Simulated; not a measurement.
## Single-point calculation of ZnAg

System: ZnAg (Pm-3m, 2 atoms in the cell).
Method: DFT PBE, scalar-relativistic, plane waves, PAW, no spin polarisation.

The structure derives from an entry of the Crystallography Open Database. It belongs to a series of runs on one base structure; here: volume 16.033 Å³/atom.

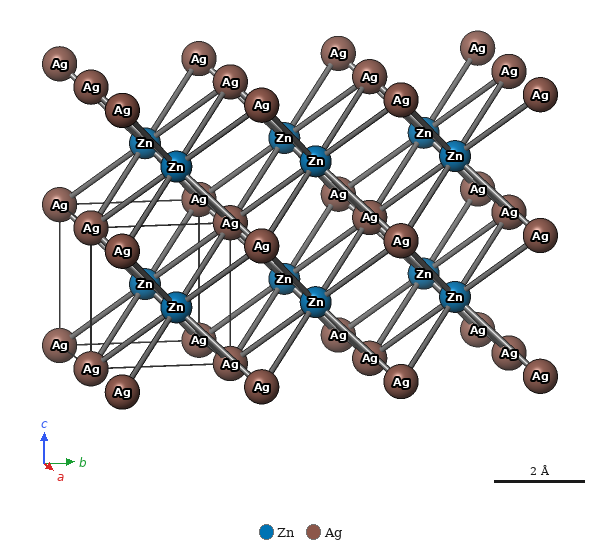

**Figure 1.** The structure (ball-and-stick view of the cell of the calculation, repeated 2 × 3 × 2, seen slightly off an axis).

The input:
```yaml
crystal:
  lattice:
    - [3.1769967339, 0.0, 0.0]
    - [0.0, 3.1769967339, 0.0]
    - [0.0, 0.0, 3.1769967339]
  atoms:
    - { symbol: Zn, position: [0.5, 0.5, 0.5] }
    - { symbol: Ag, position: [0.0, 0.0, 0.0] }
basis:
  ecutwfc: 420
  ecutrho_ratio: 4
kpoints:
  mp_grid: { grid: [10, 10, 10] }
hamiltonian:
  xc: pbe
scf:
  occupations: { method: gaussian, width: 0.05 }
output:
  forces: true
  stress: true
  eigenvalues: true
```

Run on 8 threads of Arm Neoverse V1, 24 GiB of memory available, shared host.

Launched with:
```bash
dft run input.yaml --threads 8 --pin off --max-ram 15360MiB --backend cpu --events-out ev --progress --plain --runs-dir out
```

Output:
```
Engine: dft, aarch64-unknown-linux-gnu
Pseudopotentials: kind: paw
Pseudopotential: Zn, paw, valence charge 12, recommended cutoff 420 eV (normal), Zn.paw
Pseudopotential: Ag, paw, valence charge 19, recommended cutoff 420 eV (normal), Ag.paw
Functional definition: PBE
  parameter kappa = 0.804
  parameter beta = 0.06672455060314922
  exchange = pbe_x(kappa = kappa, mu = beta*pi^2/3)
  correlation = pbe_c(beta = beta)
Crystal: 2 atoms, lattice volume = 32.066 Å³
Basis set: ecut = 420 eV, 619 PW (Γ), exchange–correlation on 48×48×48 points (8 copies of the dense FFT grid, shifted against one another)
Bands: 20, of which v1, the nominal top of the filled ones, is band 16 counted from 1 (15 counted from 0)
Symmetry: 48 space group operations
Space group: Pm-3m (ITA 221), of the structure as read, at distance tolerance 3.2e-5 Å
k-points: 56 of 1000
Non-local potential: Zn, projectors of the file, l = 0: 2, l = 1: 2, l = 2: 3, l = 3: 1
Non-local potential: Ag, projectors of the file, l = 0: 3, l = 1: 2, l = 2: 2, l = 3: 1
PAW form: soft (Blöchl's): semilocal exchange-correlation on the pseudo side does not see the compensation charge
PAW one-centre angular grid: Zn, 590 points (default); XC on 64 Gauss nodes
PAW one-centre angular grid: Ag, 590 points (default); XC on 64 Gauss nodes
Initial density: superposition of atomic densities (neutral atoms: chi_scale 0, normalization atom), corrected by the library's trained network
Initial wavefunctions: pseudopotential atomic-orbital guess
Functional: x = pbe(κ = 0.804, μ = 0.2195149727645171), c = pbe(β = 0.06672455060314922)
SCF iter   1: F=—  HF=-10909.673193 eV  |F-HF|=—  |Δ(HF+E_count)|=         —  Δρ=1.09e-3  dr2=1.21e-4  ethr=1.77e-3  ⟨swp⟩=5.7  Hψ=4735  notcnv=0
preconditioner: auto → none  [insulator: Δε(μ)=0.097 eV  Ē_g=12.635 eV  σ=0.050 eV  W_gap=0.79  n_scr=6 (ndim 8)  ℏωp=31.4 eV  f_vac=0.000  D(μ)=0.95/eV (n_scr^D=6)  ε∞_Penn≈7.2]
SCF iter   2: F=—  HF=-10909.674023 eV  |F-HF|=—  |Δ(HF+E_count)|=   8.30e-4  Δρ=6.52e-4  dr2=3.71e-5  ethr=3.90e-7  ⟨swp⟩=2.4  Hψ=2510  notcnv=0
SCF iter   3: F=—  HF=-10909.674055 eV  |F-HF|=—  |Δ(HF+E_count)|=   3.17e-5  Δρ=2.53e-4  dr2=1.50e-5  ethr=1.20e-7  ⟨swp⟩=2.0  Hψ=1727  notcnv=0
SCF iter   4: F=—  HF=-10909.674053 eV  |F-HF|=—  |Δ(HF+E_count)|=   2.02e-6  Δρ=3.40e-5  dr2=3.55e-7  ethr=4.85e-8  ⟨swp⟩=2.0  Hψ=1707  notcnv=0
iter 5 did not close the SCF: its close was put off for the readings that it lacked (scf_convergence_deferred on its scf_iter line)
SCF iter   5: F=-10909.674053 eV  HF=-10909.674053 eV  |F-HF|=1.41e-8  |Δ(HF+E_count)|=   1.45e-7  Δρ=8.28e-6  dr2=1.85e-8  ethr=1.15e-9  ⟨swp⟩=2.4  Hψ=1871  notcnv=0
SCF iter   6: F=-10909.674053 eV  HF=-10909.674053 eV  |F-HF|=1.88e-9  |Δ(HF+E_count)|=   9.50e-9  Δρ=2.75e-6  dr2=1.74e-9  ethr=5.98e-11  ⟨swp⟩=3.5  Hψ=4201  notcnv=0
SCF 1 converged in 6 iterations: F = -10909.674053 eV  dr2 = 1.74e-9
  greatest PAW one-centre occupation: 1.000 electrons in one spin orbital (limit 2), on the Ag atom at site 1 (counted from 0), in its partial waves of l = 0
SCF converged after 6 iterations
Free energy (F): -10909.674053 eV
Harris-Foulkes:  -10909.674053 eV  (|F-HF|=1.88e-9)
Internal energy: -10909.672871 eV  (E = F + TS)
E sigma→0 (E₀):  -10909.673462 eV
Entropy (-TS):   -0.001182 eV (-0.591 meV/atom)
Fermi energy:    14.701533 eV
--- Per-component energies (eV) ---
  E_band       = -202.399685
  E_kinetic    = 657.646372
  E_local      = -3806.088222  (includes V_loc(G=0)·N_el)
  E_nonlocal   = 691.288691
  E_hartree    = 1673.485961
  E_xc         = -322.507470
  E_vxc        = -287.488850  (∫ρ·V_xc dr)
  E_paw        = -5727.632790  (= ΣΔE_a)
  E_vpaw       = -804.728870  (= ΣTr[D̂ρ^β])
  E_aug_tail   = -0.000029  (compensation charges beyond the density's cutoff)
  E_ewald      = -4075.865382
  E_smearing   = -0.001182  (= −TS)
  E_closure    = 0.000000  (closes the sum)
  Σ components = -10909.674053   (vs F -10909.674053, Δ=0.00e0)
--- Forces (eV/Å), atoms counted from 1 ---
  atom   1  Zn     0.00000000    -0.00000000    -0.00000000
  atom   2  Ag    -0.00000000     0.00000000     0.00000000
  max |Σ_I F_I| component: 1.24e-29 eV/Å
--- Stress (GPa, compression-positive) ---
        0.520986       0.000000       0.000000
       -0.000000       0.520986       0.000000
        0.000000       0.000000       0.520986
  P = ⅓ Tr σ = 0.5210 GPa (5.210 kbar)
--- Band table (eV; the first three rows and the last of 56) ---
  k-point 0: bands = ["-77.9384", "-41.3928", "-41.3928", "-41.3928", "5.3544", "6.8276", "6.8276", "7.3833", "7.3833", "7.3833", "9.2599", "9.2599", "10.3707", "10.3707", "10.3707", "19.9468", "19.9468", "19.9468", "24.6904", "25.5608"]
  k-point 1: bands = ["-77.9383", "-41.3954", "-41.3926", "-41.3926", "5.5167", "6.8560", "6.8692", "7.3802", "7.3802", "7.3950", "9.2398", "9.2978", "10.2890", "10.2890", "10.3592", "18.7001", "20.2170", "20.2170", "25.0106", "25.5536"]
  k-point 2: bands = ["-77.9379", "-41.4022", "-41.3921", "-41.3921", "5.9873", "6.9335", "6.9834", "7.3731", "7.3731", "7.4261", "9.1842", "9.3998", "10.0847", "10.0847", "10.3288", "16.5353", "20.9863", "20.9863", "25.2030", "25.5323"]
  k-point 55: bands = ["-77.9344", "-41.4153", "-41.4153", "-41.4153", "7.1235", "7.1235", "7.1235", "7.6693", "7.6693", "8.5597", "8.5597", "8.5597", "10.7513", "10.7513", "16.2526", "18.7330", "18.7330", "18.7330", "19.2959", "19.2959"]
```

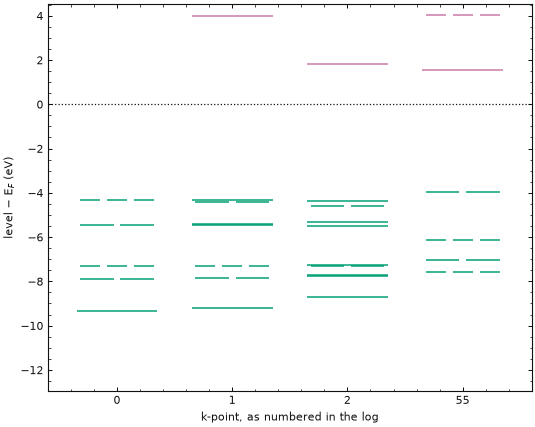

**Figure 2.** Kohn–Sham levels near the Fermi level (dotted) at the few k-points that the log prints; levels within 0.02 eV of each other stand side by side. The system is metallic on the full mesh.

Summary:

| quantity | value |
| --- | --- |
| outcome | converged |
| space group (tolerance 0.01 Å) | Pm-3m (221) |
| electrons treated | 31 |
| free energy | −10909.6741 eV |
| Fermi energy | 14.702 eV |
| gap on the k-point mesh | none (metallic) |
| pressure | 0.52 GPa |
| largest force (length of the vector) | under 0.001 eV/Å |
| peak memory | 0.35 GiB |

Timing: the PBE single point behind this (2 atoms in its input) needed 0.43 s on 8 threads of Arm Neoverse V1. The machine was shared with other jobs. The program was a development build.
